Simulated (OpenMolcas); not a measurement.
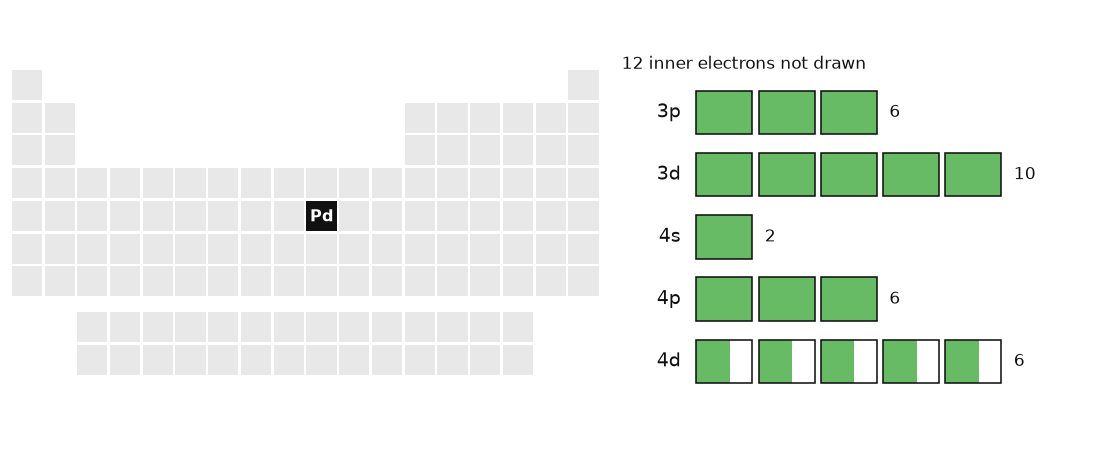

Left, the place of palladium in the periodic table; right, the outer shells of the leading configuration of the lowest level: a box for each of the 2l + 1 orbitals, shaded by the share of the shell that is filled, with the electron count at the right.

# Multiconfigurational calculation: Pd⁴⁺ (part 1 of 2)

Pd⁴⁺. Computed at this level: state-averaged CASSCF, active space 6 electrons in the shell 4d, basis ANO-R0, X2C scalar Hamiltonian, spin-orbit coupling by RASSI with atomic mean-field integrals (OpenMolcas).

## Input
```
&GATEWAY
Coord
1

Pd 0.0 0.0 0.0
Basis=ANO-R0
Group=XYZ
NoMove
AngMom=0.0 0.0 0.0
AMFI
&SEWARD
&RASSCF
FileOrb=start.orb
Symmetry=1
Spin=5
nActEl=6 0 0
Inactive=9 9
Ras2=5 0
CIRoot=5 5 1
SDav=5
CIMx=300
Iter=120 100
PrWF=0.3
OrbListing=Nothing
MaxOrb=0
Atom
>>> COPY $Project.JobIph JOB001
&RASSCF
FileOrb=start.orb
Symmetry=1
Spin=3
nActEl=6 0 0
Inactive=9 9
Ras2=5 0
CIRoot=45 45 1
SDav=45
CIMx=300
Iter=120 100
PrWF=0.3
OrbListing=Nothing
MaxOrb=0
Atom
CIOnly
>>> COPY $Project.JobIph JOB002
&RASSCF
FileOrb=start.orb
Symmetry=1
Spin=1
nActEl=6 0 0
Inactive=9 9
Ras2=5 0
CIRoot=50 50 1
SDav=50
CIMx=300
Iter=120 100
PrWF=0.3
OrbListing=Nothing
MaxOrb=0
Atom
CIOnly
>>> COPY $Project.JobIph JOB003
&RASSI
NrOfJobIphs=3 5 30 22
1 2 3 4 5
1 2 3 4 5 6 7 8 9 10 11 12 13 14 15 16 17 18 19 20 21 22 23 24 25 26 27
28 29 30
1 2 3 4 5 6 7 8 9 10 11 12 13 14 15 16 17 18 19 20 21 22
IphNames
JOB001
JOB002
JOB003
EJob
SpinOrbit
DIPRint=1.0
SOCoupling=1000.0
Subsets=2
MEES
Property=10
'ANGMOM' 1 'ANGMOM' 2 'ANGMOM' 3 'MLTPL  1' 1 'MLTPL  1' 2 'MLTPL  1' 3
'AMFI' 1 'AMFI' 2 'AMFI' 3 'MLTPL  2' 6
SOProperty=3
'ANGMOM' 1 'ANGMOM' 2 'ANGMOM' 3
```

The file start.orb holds starting orbitals from an earlier step. A driver script formed the levels outside the program, from RASSI's spin-orbit matrix and the active-space energies, averaged over the components of each term or state.

Command:
```bash
OMP_NUM_THREADS=1 MOLCAS_MEM=2252 MOLCAS_PROJECT=a pymolcas a.inp > a.log  # once for each step of the input, in one work folder
```

## Log (extracts)
```
--- SEWARD ---
Basis set label: PD.ANO-R...5S3P2D.

      Electronic valence basis set:
      ------------------
      Associated Effective Charge  46.000000 au
      Associated Actual Charge     46.000000 au
      Nuclear Model: Finite nucleus - Gaussian distribution
        Gaussian exponent, Xi/bohr**(-2):  2.05009E+08

      Shell  nPrim  nBasis  Cartesian Spherical Contaminant
         s      22       5        X
         p      16       3        X
         d      12       2                 X
                  Relativistic X2C integrals
                  Atomic mean-field integrals
--- RASSCF ---
Wave function specifications:
      -----------------------------

      Number of closed shell electrons          36
      Number of electrons in active shells       6
      Max number of holes in RAS1 space          0
      Max nr of electrons in RAS3 space          0
      Number of inactive orbitals               18
      Number of active orbitals                  5
      Number of secondary orbitals               1
      Spin quantum number                      2.0
      State symmetry                             1
Orbital specifications:
      -----------------------

      Symmetry species                           1   2
                                                ag  au
      Frozen orbitals                            0   0
      Inactive orbitals                          9   9
      Active orbitals                            5   0
      RAS1 orbitals                              0   0
      RAS2 orbitals                              5   0
      RAS3 orbitals                              0   0
      Secondary orbitals                         1   0
      Deleted orbitals                           0   0
      Number of basis functions                 15   9
      Number of CSFs                             5
      Number of root(s) required                 5
      Iter CI   SX   CI       RASSCF       Energy    max ROT     max BLB   max BLB  Level Ln srch  Step   QN
          iter iter root      energy       change     param      element    value   shift minimum  type update
 Nr of preliminary CI iterations:   1
      Total energies have been shifted. Add                -5000.00 au
        1   1    2    0   -38.40982862    0.00E+00  -7.28E-10    1  15 1  8.22E-07   0.00   0.00    SX    NO
        2   1    1    0   -38.40982862   -1.82E-12   0.00E+00    3  15 1  5.19E-10   0.00   0.00    SX    NO
        3   1    1    0   -38.40982862    0.00E+00   0.00E+00    3  15 1  5.19E-10   0.00   0.00    SX    NO
        4   1    1    0   -38.40982862    0.00E+00   0.00E+00    3  15 1  5.19E-10   0.00   0.00    SX    NO
      Convergence after  4 iterations
        5   1    1    0   -38.40982862    0.00E+00   0.00E+00    3  15 1  5.19E-10   0.00   0.00    SX    NO
      Natural orbitals and occupation numbers for root  1
      sym 1:   1.000000   2.000000   1.000000   1.000000   1.000000
      Natural orbitals and occupation numbers for root  2
      sym 1:   2.000000   1.000000   1.000000   1.000000   1.000000
      Natural orbitals and occupation numbers for root  3
      sym 1:   1.000000   1.000000   1.000000   2.000000   1.000000
::    RASSCF root number  1 Total energy:  -5038.40982862
::    RASSCF root number  2 Total energy:  -5038.40982862
::    RASSCF root number  3 Total energy:  -5038.40982862
::    RASSCF root number  4 Total energy:  -5038.40982862
::    RASSCF root number  5 Total energy:  -5038.40982862
--- RASSCF ---
Wave function specifications:
      -----------------------------

      Number of closed shell electrons          36
      Number of electrons in active shells       6
      Max number of holes in RAS1 space          0
      Max nr of electrons in RAS3 space          0
      Number of inactive orbitals               18
      Number of active orbitals                  5
      Number of secondary orbitals               1
      Spin quantum number                      1.0
      State symmetry                             1
Orbital specifications:
      -----------------------

      Symmetry species                           1   2
                                                ag  au
      Frozen orbitals                            0   0
      Inactive orbitals                          9   9
      Active orbitals                            5   0
      RAS1 orbitals                              0   0
      RAS2 orbitals                              5   0
      RAS3 orbitals                              0   0
      Secondary orbitals                         1   0
      Deleted orbitals                           0   0
      Number of basis functions                 15   9
      Number of CSFs                            45
      Number of root(s) required                45
      Iter CI   SX   CI       RASSCF       Energy    max ROT     max BLB   max BLB  Level Ln srch  Step   QN
          iter iter root      energy       change     param      element    value   shift minimum  type update
 Nr of preliminary CI iterations:   1
        1   1    0    0 -5038.29121945    0.00E+00   0.00E+00    4  13 1 -4.17E-03*  0.00   0.00    SX    NO
      Natural orbitals and occupation numbers for root  1
      sym 1:   0.925438   1.019258   1.317812   1.546446   1.191045
      Natural orbitals and occupation numbers for root  2
      sym 1:   1.518205   1.183925   1.356229   0.936986   1.004655
      Natural orbitals and occupation numbers for root  3
      sym 1:   1.029515   1.562429   1.184063   1.304642   0.919352
::    RASSCF root number  1 Total energy:  -5038.33191191
::    RASSCF root number  2 Total energy:  -5038.33191191
::    RASSCF root number  3 Total energy:  -5038.33191191
::    RASSCF root number  4 Total energy:  -5038.33191191
::    RASSCF root number  5 Total energy:  -5038.33191191
::    RASSCF root number  6 Total energy:  -5038.33191191
::    RASSCF root number  7 Total energy:  -5038.33191191
::    RASSCF root number  8 Total energy:  -5038.33191191
::    RASSCF root number  9 Total energy:  -5038.33191191
::    RASSCF root number 10 Total energy:  -5038.33191191
::    RASSCF root number 11 Total energy:  -5038.33191191
::    RASSCF root number 12 Total energy:  -5038.32233264
::    RASSCF root number 13 Total energy:  -5038.32233264
::    RASSCF root number 14 Total energy:  -5038.32233264
::    RASSCF root number 15 Total energy:  -5038.32022558
::    RASSCF root number 16 Total energy:  -5038.32022558
::    RASSCF root number 17 Total energy:  -5038.32022558
::    RASSCF root number 18 Total energy:  -5038.32022558
::    RASSCF root number 19 Total energy:  -5038.32022558
::    RASSCF root number 20 Total energy:  -5038.32022558
::    RASSCF root number 21 Total energy:  -5038.32022558
::    RASSCF root number 22 Total energy:  -5038.31212166
::    RASSCF root number 23 Total energy:  -5038.31212166
::    RASSCF root number 24 Total energy:  -5038.31212166
::    RASSCF root number 25 Total energy:  -5038.31212166
::    RASSCF root number 26 Total energy:  -5038.31212166
::    RASSCF root number 27 Total energy:  -5038.31212166
::    RASSCF root number 28 Total energy:  -5038.31212166
::    RASSCF root number 29 Total energy:  -5038.31212166
::    RASSCF root number 30 Total energy:  -5038.31212166
--- RASSCF ---
Wave function specifications:
      -----------------------------

      Number of closed shell electrons          36
      Number of electrons in active shells       6
      Max number of holes in RAS1 space          0
      Max nr of electrons in RAS3 space          0
      Number of inactive orbitals               18
      Number of active orbitals                  5
      Number of secondary orbitals               1
      Spin quantum number                      0.0
      State symmetry                             1
Orbital specifications:
      -----------------------

      Symmetry species                           1   2
                                                ag  au
      Frozen orbitals                            0   0
      Inactive orbitals                          9   9
      Active orbitals                            5   0
      RAS1 orbitals                              0   0
      RAS2 orbitals                              5   0
      RAS3 orbitals                              0   0
      Secondary orbitals                         1   0
      Deleted orbitals                           0   0
      Number of basis functions                 15   9
      Number of CSFs                            50
      Number of root(s) required                50
      Iter CI   SX   CI       RASSCF       Energy    max ROT     max BLB   max BLB  Level Ln srch  Step   QN
          iter iter root      energy       change     param      element    value   shift minimum  type update
 Nr of preliminary CI iterations:   1
        1   1    0    0 -5038.23191486    0.00E+00   0.00E+00    4  13 1 -6.25E-03*  0.00   0.00    SX    NO
      Natural orbitals and occupation numbers for root  1
      sym 1:   1.398938   0.842688   1.042367   1.119660   1.596346
      Natural orbitals and occupation numbers for root  2
      sym 1:   0.915960   0.980544   1.054208   1.371320   1.677967
      Natural orbitals and occupation numbers for root  3
      sym 1:   0.867586   1.753598   1.076318   1.191310   1.111188
::    RASSCF root number  1 Total energy:  -5038.29295355
::    RASSCF root number  2 Total energy:  -5038.29295355
::    RASSCF root number  3 Total energy:  -5038.29295355
::    RASSCF root number  4 Total energy:  -5038.29295355
::    RASSCF root number  5 Total energy:  -5038.29295355
::    RASSCF root number  6 Total energy:  -5038.29295355
::    RASSCF root number  7 Total energy:  -5038.29295355
::    RASSCF root number  8 Total energy:  -5038.29295355
::    RASSCF root number  9 Total energy:  -5038.29295355
::    RASSCF root number 10 Total energy:  -5038.29295355
::    RASSCF root number 11 Total energy:  -5038.29295355
::    RASSCF root number 12 Total energy:  -5038.29295355
::    RASSCF root number 13 Total energy:  -5038.29295355
::    RASSCF root number 14 Total energy:  -5038.28604354
::    RASSCF root number 15 Total energy:  -5038.28604354
::    RASSCF root number 16 Total energy:  -5038.28604354
::    RASSCF root number 17 Total energy:  -5038.28604354
::    RASSCF root number 18 Total energy:  -5038.28604354
::    RASSCF root number 19 Total energy:  -5038.28604354
::    RASSCF root number 20 Total energy:  -5038.28604354
::    RASSCF root number 21 Total energy:  -5038.28604354
::    RASSCF root number 22 Total energy:  -5038.28604354
::    RASSCF root number 23 Total energy:  -5038.26576334
::    RASSCF root number 24 Total energy:  -5038.25667668
::    RASSCF root number 25 Total energy:  -5038.25667668
::    RASSCF root number 26 Total energy:  -5038.25667668
::    RASSCF root number 27 Total energy:  -5038.25667668
::    RASSCF root number 28 Total energy:  -5038.25667668
::    RASSCF root number 29 Total energy:  -5038.23358282
::    RASSCF root number 30 Total energy:  -5038.23358282
```

(Continued in part 2.) Outcome of the run: converged.

Timing: the OpenMolcas run behind this took 18 s (wall time) on one thread of Intel Xeon Platinum 8488C (Sapphire Rapids). The host was shared with other jobs.
